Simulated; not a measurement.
## Run report: PtSe$_{2}$, geometry relaxation (part 1 of 2)

System: PtSe$_{2}$ (P-3m1, 3 atoms in the cell).
Method: DFT LDA, scalar-relativistic, plane waves, PAW, no spin polarisation.

The structure derives from an entry of the Crystallography Open Database. It belongs to a series of runs on one base structure; here: relaxed at 9 GPa. Figures and captions count atoms from 1; the log counts them from 0 in places.

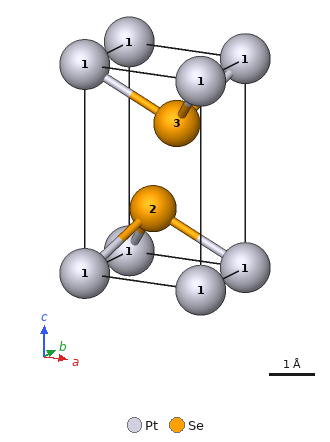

Fig. 1: The input geometry (ball-and-stick view of the cell of the calculation, seen slightly off an axis; atoms are numbered from 1 in the order of the input). Near neighbours in the crystal (not all of them lie inside the picture): Pt has 6 Se at 2.50 Å; Se has 3 Pt at 2.50 Å.

### Input file
```yaml
crystal:
  lattice:
    - [3.7414042294, 0.0, 0.0]
    - [-1.8707021147, 3.2401511085, 0.0]
    - [0.0, 0.0, 4.7642008436]
  atoms:
    - { symbol: Pt, position: [0.0, 0.0, 0.0] }
    - { symbol: Se, position: [0.3333333333, 0.6666666667, 0.2647678363] }
    - { symbol: Se, position: [0.6666666667, 0.3333333333, 0.7352321637] }
basis:
  ecutwfc: 420
kpoints:
  mp_grid: { grid: [12, 12, 8] }
hamiltonian:
  xc: lda
scf:
  occupations: { method: fermi_dirac, width: 0.15 }
output:
  forces: true
  stress: true
  eigenvalues: true
  write_density: true
  write_potential: true
  elf: true
  volumetric_format: npy
relax:
  adjacent_minimum: "off"
  f_tol: 0.001
  max_steps: 60
  cell: { stress_tol: 0.02, p_target: 9.0 }
```

Hardware: 1 thread of Intel Xeon (Sapphire Rapids), 32 GiB of memory available, shared host.

Command:
```bash
dft run input.yaml --threads 1 --pin off --max-ram 3072MiB --backend cpu --events-out ev --progress --plain --runs-dir out
```

### Output
```
band count auto-derived: 31 (N_el = 50.0; filled up to band 25; 30 by the electrons, moments and atoms)
Engine: dft, x86_64-unknown-linux-gnu
Pseudopotentials: kind: paw
Pseudopotential: Pt, paw, valence charge 18, recommended cutoff 420 eV (normal), Pt.paw
Pseudopotential: Se, paw, valence charge 16, recommended cutoff 420 eV (normal), Se.paw
Functional definition: SPW92
  exchange = slater_x
  correlation = pw_c
Crystal: 3 atoms, lattice volume = 57.755 Å³
Basis set: ecut = 420 eV, 1119 PW (Γ)
Bands: 31, of which v1, the nominal top of the filled ones, is band 25 counted from 1 (24 counted from 0)
Symmetry: 12 space group operations
Space group: P-3m1 (ITA 164), of the structure as read, at distance tolerance 3.9e-5 Å
k-points: 131 of 1152
Non-local potential: Pt, projectors of the file, l = 0: 3, l = 1: 2, l = 2: 2, l = 3: 1
Non-local potential: Se, projectors of the file, l = 0: 2, l = 1: 2, l = 2: 3, l = 3: 1
PAW form: soft (Blöchl's): semilocal exchange-correlation on the pseudo side does not see the compensation charge
PAW frozen core: Pt, regenerated for the run's functional, and the local potential with it (the file was generated under x = pbe(κ = 0.804, μ = 0.2195149727645171), c = pbe(β = 0.06672455060314922))
PAW frozen core: Se, regenerated for the run's functional, and the local potential with it (the file was generated under x = pbe(κ = 0.804, μ = 0.2195149727645171), c = pbe(β = 0.06672455060314922))
PAW one-centre angular grid: Pt, 590 points (default); XC on 64 Gauss nodes
PAW one-centre angular grid: Se, 590 points (default); XC on 64 Gauss nodes
Initial density: superposition of atomic densities (neutral atoms: chi_scale 0, normalization atom), corrected by the library's trained network
Initial wavefunctions: pseudopotential atomic-orbital guess
Functional: x = slater, c = lda
SCF iter   1: F=—  HF=-23012.807120 eV  |F-HF|=—  |Δ(HF+E_count)|=         —  Δρ=4.95e-3  dr2=6.44e-3  ethr=1.77e-3  ⟨swp⟩=5.2  Hψ=15515  notcnv=0
preconditioner: auto → LDOS  [metal: Δε(μ)=0.061 eV  Ē_g=10.931 eV  σ=0.150 eV  W_gap=0.10  n_scr=22 (ndim 8)  ℏωp=22.9 eV  f_vac=0.020  D(μ)=0.76/eV (n_scr^D=2)  β→1.0]
SCF iter   2: F=—  HF=-23012.807500 eV  |F-HF|=—  |Δ(HF+E_count)|=   3.80e-4  Δρ=1.77e-3  dr2=2.66e-3  ethr=1.29e-5  ⟨swp⟩=2.0  Hψ=7870  notcnv=0
SCF iter   3: F=—  HF=-23012.806471 eV  |F-HF|=—  |Δ(HF+E_count)|=   1.03e-3  Δρ=5.12e-4  dr2=2.58e-4  ethr=5.33e-6  ⟨swp⟩=2.0  Hψ=6828  notcnv=0
SCF iter   4: F=—  HF=-23012.806375 eV  |F-HF|=—  |Δ(HF+E_count)|=   9.67e-5  Δρ=8.34e-5  dr2=2.20e-6  ethr=5.15e-7  ⟨swp⟩=2.3  Hψ=6221  notcnv=0
SCF iter   5: F=—  HF=-23012.806377 eV  |F-HF|=—  |Δ(HF+E_count)|=   2.12e-6  Δρ=2.10e-5  dr2=2.49e-7  ethr=4.40e-9  ⟨swp⟩=2.0  Hψ=7012  notcnv=0
SCF iter   6: F=-23012.806377 eV  HF=-23012.806377 eV  |F-HF|=1.75e-10  |Δ(HF+E_count)|=   7.79e-8  Δρ=3.46e-6  dr2=3.87e-9  ethr=2.00e-10  ⟨swp⟩=8.8  Hψ=27491  notcnv=0
SCF 1 converged in 6 iterations: F = -23012.806377 eV  dr2 = 3.87e-9
  greatest PAW one-centre occupation: 1.000 electrons in one spin orbital (limit 2), on the Se atom at site 2 (counted from 0), in its partial waves of l = 2
relax step   1: F+E_penalty+E_count = -23012.80637670 eV  Δ(F+E_penalty+E_count) = +0.000e0 eV  max|allowed force component| = 1.159e-4 eV/Å  Δτ_max = 0.0000 Å  P = -0.004 GPa  Ω = 57.755 Å³  (6 SCF iters, dr2 threshold 1.00e-7 eV, accepted)
Crystal: 3 atoms, lattice volume = 51.210 Å³
Basis set: ecut = 420 eV, 987 PW (Γ)
Initial density: handed on by an earlier stage of this run
Initial wavefunctions: those handed on with the density
iter 1 solved again at ethr=4.06e-5 eV; its pass at ethr=3.10e-3 eV (dr2=2.03e-2 eV) is discarded
SCF iter   1: F=—  HF=-23012.565171 eV  |F-HF|=—  |Δ(HF+E_count)|=         —  Δρ=8.63e-3  dr2=2.00e-2  ethr=4.06e-5  ⟨swp⟩=1.9  Hψ=20672  notcnv=0
preconditioner: auto → Kerker (q_TF=auto, 2.717 Å⁻¹)  [metal: Δε(μ)=0.021 eV  Ē_g=11.549 eV  σ=0.150 eV  W_gap=0.03  n_scr=20 (ndim 8)  ℏωp=24.3 eV  f_vac=0.001  D(μ)=0.76/eV (n_scr^D=2)]
SCF iter   2: F=—  HF=-23012.561234 eV  |F-HF|=—  |Δ(HF+E_count)|=   3.94e-3  Δρ=4.77e-3  dr2=6.85e-3  ethr=4.00e-5  ⟨swp⟩=1.0  Hψ=4061  notcnv=0
SCF iter   3: F=—  HF=-23012.559879 eV  |F-HF|=—  |Δ(HF+E_count)|=   1.35e-3  Δρ=9.03e-4  dr2=4.92e-4  ethr=1.37e-5  ⟨swp⟩=3.0  Hψ=7413  notcnv=0
SCF iter   4: F=—  HF=-23012.559780 eV  |F-HF|=—  |Δ(HF+E_count)|=   9.95e-5  Δρ=4.22e-4  dr2=1.38e-4  ethr=9.84e-7  ⟨swp⟩=2.0  Hψ=6782  notcnv=0
SCF iter   5: F=—  HF=-23012.559767 eV  |F-HF|=—  |Δ(HF+E_count)|=   1.29e-5  Δρ=1.05e-4  dr2=1.56e-5  ethr=2.77e-7  ⟨swp⟩=2.2  Hψ=5249  notcnv=0
SCF iter   6: F=—  HF=-23012.559764 eV  |F-HF|=—  |Δ(HF+E_count)|=   2.94e-6  Δρ=4.15e-5  dr2=1.53e-6  ethr=3.12e-8  ⟨swp⟩=2.0  Hψ=6761  notcnv=0
SCF iter   7: F=-23012.559763 eV  HF=-23012.559763 eV  |F-HF|=4.27e-8  |Δ(HF+E_count)|=   6.70e-7  Δρ=1.36e-5  dr2=1.25e-7  ethr=6.00e-10  ⟨swp⟩=9.1  Hψ=33729  notcnv=0
SCF 2 converged in 7 iterations: F = -23012.559763 eV  dr2 = 1.25e-7
relax step   2: F+E_penalty+E_count = -23012.55976341 eV  Δ(F+E_penalty+E_count) = +2.466e-1 eV  max|allowed force component| = 3.003e-2 eV/Å  Δτ_max = 0.0970 Å  P = +14.275 GPa  Ω = 51.210 Å³  energy of the carried Pulay correction = +1.747e-3 eV  (7 SCF iters, dr2 threshold 3.00e-7 eV, accepted)
Crystal: 3 atoms, lattice volume = 53.065 Å³
Basis set: ecut = 420 eV, 1011 PW (Γ)
iter 1 solved again at ethr=8.03e-6 eV; its pass at ethr=3.10e-3 eV (dr2=4.01e-3 eV) is discarded
SCF iter   1: F=—  HF=-23012.703811 eV  |F-HF|=—  |Δ(HF+E_count)|=         —  Δρ=3.61e-3  dr2=4.39e-3  ethr=8.03e-6  ⟨swp⟩=2.0  Hψ=23166  notcnv=0
preconditioner: auto → Kerker (q_TF=auto, 2.701 Å⁻¹)  [metal: Δε(μ)=0.023 eV  Ē_g=11.337 eV  σ=0.150 eV  W_gap=0.04  n_scr=20 (ndim 8)  ℏωp=23.9 eV  f_vac=0.006  D(μ)=0.74/eV (n_scr^D=2)]
SCF iter   2: F=—  HF=-23012.703043 eV  |F-HF|=—  |Δ(HF+E_count)|=   7.68e-4  Δρ=2.02e-3  dr2=1.79e-3  ethr=8.03e-6  ⟨swp⟩=1.0  Hψ=4061  notcnv=0
SCF iter   3: F=—  HF=-23012.702670 eV  |F-HF|=—  |Δ(HF+E_count)|=   3.73e-4  Δρ=4.61e-4  dr2=1.92e-4  ethr=3.58e-6  ⟨swp⟩=3.0  Hψ=7438  notcnv=0
SCF iter   4: F=—  HF=-23012.702621 eV  |F-HF|=—  |Δ(HF+E_count)|=   4.93e-5  Δρ=2.52e-4  dr2=6.13e-5  ethr=3.84e-7  ⟨swp⟩=2.0  Hψ=6708  notcnv=0
SCF iter   5: F=—  HF=-23012.702607 eV  |F-HF|=—  |Δ(HF+E_count)|=   1.35e-5  Δρ=5.53e-5  dr2=3.74e-6  ethr=1.23e-7  ⟨swp⟩=2.1  Hψ=4883  notcnv=0
SCF iter   6: F=-23012.702606 eV  HF=-23012.702606 eV  |F-HF|=8.32e-8  |Δ(HF+E_count)|=   5.85e-7  Δρ=1.71e-5  dr2=1.65e-7  ethr=6.00e-10  ⟨swp⟩=8.5  Hψ=31222  notcnv=0
SCF 3 converged in 6 iterations: F = -23012.702606 eV  dr2 = 1.65e-7
relax step   3: F+E_penalty+E_count = -23012.70260637 eV  Δ(F+E_penalty+E_count) = -1.428e-1 eV  max|allowed force component| = 1.945e-2 eV/Å  Δτ_max = 0.0307 Å  P = +8.444 GPa  Ω = 53.065 Å³  energy of the carried Pulay correction = +1.223e-3 eV  (6 SCF iters, dr2 threshold 3.00e-7 eV, accepted)
Crystal: 3 atoms, lattice volume = 52.728 Å³
Basis set: ecut = 420 eV, 1035 PW (Γ)
iter 1 solved again at ethr=1.87e-7 eV; its pass at ethr=3.10e-3 eV (dr2=9.34e-5 eV) is discarded
SCF iter   1: F=—  HF=-23012.685455 eV  |F-HF|=—  |Δ(HF+E_count)|=         —  Δρ=7.02e-4  dr2=8.93e-5  ethr=1.87e-7  ⟨swp⟩=2.9  Hψ=24659  notcnv=0
preconditioner: auto → Kerker (q_TF=auto, 2.704 Å⁻¹)  [metal: Δε(μ)=0.039 eV  Ē_g=11.365 eV  σ=0.150 eV  W_gap=0.06  n_scr=20 (ndim 8)  ℏωp=24.0 eV  f_vac=0.004  D(μ)=0.73/eV (n_scr^D=2)]
SCF iter   2: F=—  HF=-23012.685448 eV  |F-HF|=—  |Δ(HF+E_count)|=   6.61e-6  Δρ=3.89e-4  dr2=3.62e-5  ethr=1.79e-7  ⟨swp⟩=1.0  Hψ=4061  notcnv=0
SCF iter   3: F=—  HF=-23012.685443 eV  |F-HF|=—  |Δ(HF+E_count)|=   5.47e-6  Δρ=5.68e-5  dr2=3.72e-6  ethr=7.24e-8  ⟨swp⟩=2.5  Hψ=6174  notcnv=0
SCF iter   4: F=—  HF=-23012.685442 eV  |F-HF|=—  |Δ(HF+E_count)|=   8.45e-7  Δρ=2.81e-5  dr2=9.46e-7  ethr=7.44e-9  ⟨swp⟩=2.2  Hψ=5320  notcnv=0
SCF iter   5: F=-23012.685442 eV  HF=-23012.685442 eV  |F-HF|=4.46e-8  |Δ(HF+E_count)|=   2.01e-7  Δρ=9.21e-6  dr2=5.44e-8  ethr=6.00e-10  ⟨swp⟩=10.0  Hψ=32039  notcnv=0
SCF 4 converged in 5 iterations: F = -23012.685442 eV  dr2 = 5.44e-8
  Residual-converged pass: ⟨swp⟩=1.0  Hψ=4585  notcnv=0  max |occ|·‖R‖ = 7.1e-9 eV (tolerance 1.0e-8 eV)  dr2=5.44e-8  dr2_onsite=3.79e-8  max |Δocc| = 2.6e-11
relax step   4: F+E_penalty+E_count = -23012.68544179 eV  Δ(F+E_penalty+E_count) = +1.716e-2 eV  max|allowed force component| = 2.186e-3 eV/Å  Δτ_max = 0.0052 Å  P = +8.957 GPa  Ω = 52.728 Å³  energy of the carried Pulay correction = +1.313e-3 eV  (5 SCF iters, dr2 threshold 3.00e-7 eV, accepted)
Crystal: 3 atoms, lattice volume = 52.712 Å³
iter 1 solved again at ethr=7.63e-10 eV; its pass at ethr=3.10e-3 eV (dr2=3.81e-7 eV) is discarded
SCF iter   1: F=—  HF=-23012.684510 eV  |F-HF|=—  |Δ(HF+E_count)|=         —  Δρ=3.08e-5  dr2=3.41e-7  ethr=7.63e-10  ⟨swp⟩=3.0  Hψ=22184  notcnv=0
preconditioner: auto → Kerker (q_TF=auto, 2.704 Å⁻¹)  [metal: Δε(μ)=0.038 eV  Ē_g=11.367 eV  σ=0.150 eV  W_gap=0.06  n_scr=20 (ndim 8)  ℏωp=24.0 eV  f_vac=0.004  D(μ)=0.73/eV (n_scr^D=2)]
SCF iter   2: F=—  HF=-23012.684510 eV  |F-HF|=—  |Δ(HF+E_count)|=   4.15e-8  Δρ=1.80e-5  dr2=1.66e-7  ethr=6.82e-10  ⟨swp⟩=1.0  Hψ=4061  notcnv=0
SCF iter   3: F=—  HF=-23012.684510 eV  |F-HF|=—  |Δ(HF+E_count)|=   3.75e-8  Δρ=4.07e-6  dr2=2.44e-8  ethr=3.32e-10  ⟨swp⟩=2.4  Hψ=5327  notcnv=0
SCF iter   4: F=-23012.684510 eV  HF=-23012.684510 eV  |F-HF|=3.81e-9  |Δ(HF+E_count)|=   7.17e-9  Δρ=2.75e-6  dr2=5.53e-9  ethr=1.71e-11  ⟨swp⟩=7.3  Hψ=24713  notcnv=0
SCF 5 converged in 4 iterations: F = -23012.684510 eV  dr2 = 5.53e-9
relax step   5: F+E_penalty+E_count = -23012.68451009 eV  Δ(F+E_penalty+E_count) = +9.317e-4 eV  max|allowed force component| = 6.239e-4 eV/Å  Δτ_max = 0.0001 Å  P = +8.998 GPa  Ω = 52.712 Å³  energy of the carried Pulay correction = +1.318e-3 eV  (4 SCF iters, dr2 threshold 8.53e-9 eV, accepted)
Initial wavefunctions: pseudopotential atomic-orbital guess (no wavefunctions were taken with the density)
iter 1 solved again at ethr=7.65e-8 eV; its pass at ethr=3.10e-3 eV (dr2=3.82e-5 eV) is discarded
SCF iter   1: F=—  HF=-23012.683190 eV  |F-HF|=—  |Δ(HF+E_count)|=         —  Δρ=1.43e-4  dr2=1.47e-6  ethr=7.65e-8  ⟨swp⟩=3.0  Hψ=25266  notcnv=0
SCF iter   2: F=—  HF=-23012.683187 eV  |F-HF|=—  |Δ(HF+E_count)|=   2.69e-6  Δρ=7.70e-5  dr2=5.26e-7  ethr=2.93e-9  ⟨swp⟩=2.1  Hψ=7133  notcnv=0
SCF iter   3: F=—  HF=-23012.683187 eV  |F-HF|=—  |Δ(HF+E_count)|=   9.99e-8  Δρ=2.41e-5  dr2=7.19e-8  ethr=1.05e-9  ⟨swp⟩=2.0  Hψ=4266  notcnv=0
SCF iter   4: F=—  HF=-23012.683187 eV  |F-HF|=—  |Δ(HF+E_count)|=   7.25e-9  Δρ=3.49e-6  dr2=5.58e-9  ethr=1.44e-10  ⟨swp⟩=2.6  Hψ=6937  notcnv=0
SCF iter   5: F=—  HF=-23012.683187 eV  |F-HF|=—  |Δ(HF+E_count)|=   2.27e-9  Δρ=1.37e-6  dr2=8.37e-10  ethr=1.12e-11  ⟨swp⟩=2.4  Hψ=5570  notcnv=0
SCF iter   6: F=—  HF=-23012.683187 eV  |F-HF|=—  |Δ(HF+E_count)|=  3.42e-10  Δρ=2.34e-7  dr2=5.10e-11  ethr=1.67e-12  ⟨swp⟩=3.0  Hψ=7619  notcnv=0
SCF iter   7: F=—  HF=-23012.683187 eV  |F-HF|=—  |Δ(HF+E_count)|=  1.09e-11  Δρ=7.74e-8  dr2=7.25e-12  ethr=1.00e-12  ⟨swp⟩=1.0  Hψ=4061  notcnv=0
SCF iter   8: F=-23012.683187 eV  HF=-23012.683187 eV  |F-HF|=0.00e0  |Δ(HF+E_count)|=  3.64e-12  Δρ=1.77e-8  dr2=1.91e-13  ethr=1.00e-12  ⟨swp⟩=5.0  Hψ=15375  notcnv=0
SCF 6 converged in 8 iterations: F = -23012.683187 eV  dr2 = 1.91e-13
relax step   6: F+E_penalty+E_count = -23012.68318721 eV  Δ(F+E_penalty+E_count) = +1.323e-3 eV  max|allowed force component| = 4.556e-4 eV/Å  Δτ_max = 0.0000 Å  P = +8.999 GPa  Ω = 52.712 Å³  stress off target by 4.47e-3 GPa  SCF on the basis re-selected at this cell (its energy is not comparable with the rows above)  (8 SCF iters)
```

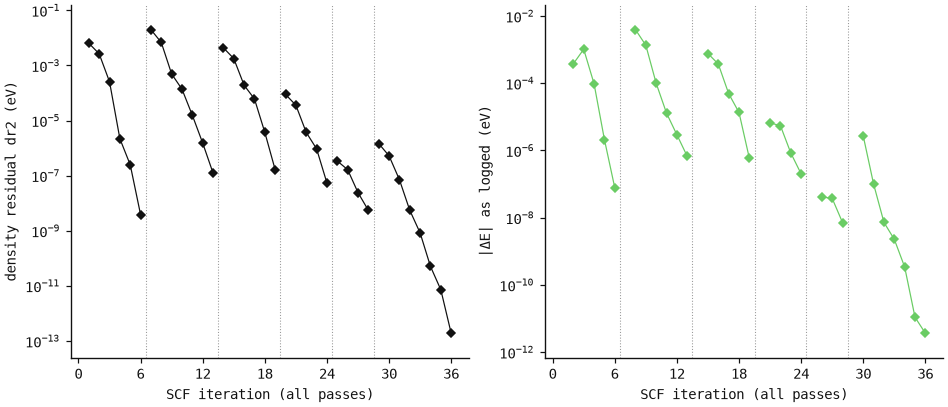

Fig. 2: Convergence of the self-consistent field: density residual dr2 and size of the energy change against the SCF iteration. The dotted lines part the SCF passes of the relaxation: geometry steps, rejected trials and re-solves on a re-selected basis. The 6 passes take 4 to 8 iterations each, 36 in all.

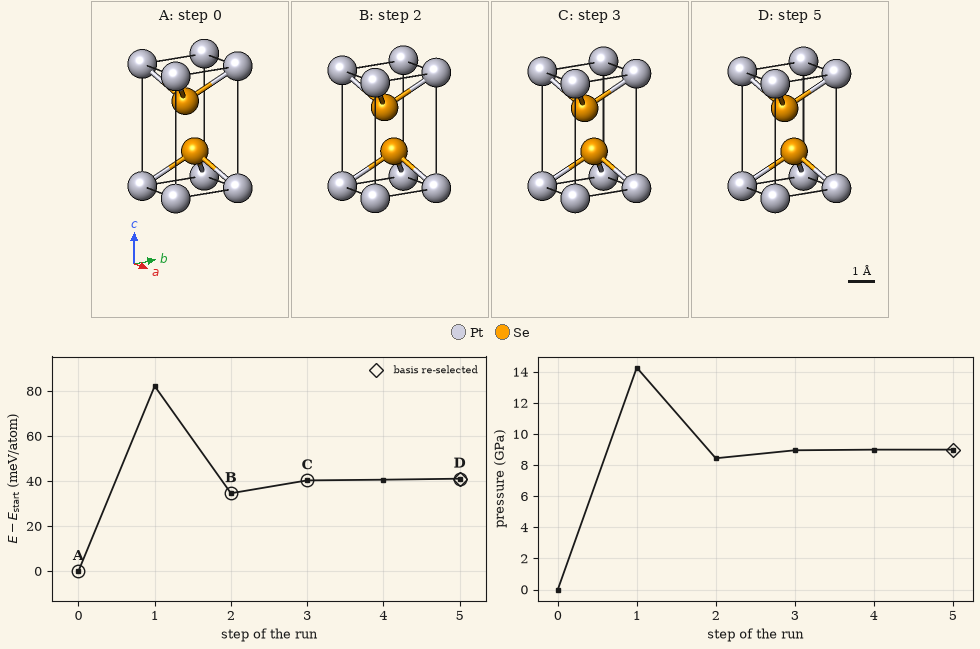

Fig. 3: Frames of the relaxation (ball-and-stick view of the cell of the calculation, seen slightly off an axis) above the curves, on which the letters mark them (the first geometry is step 0 here and step 1 in the log).

Time and hardware: the LDA cell relaxation behind this (3 atoms in its input) took 44 s of wall time on one thread of Intel Xeon Platinum 8488C (Sapphire Rapids). The machine was shared, and the program was a development build.
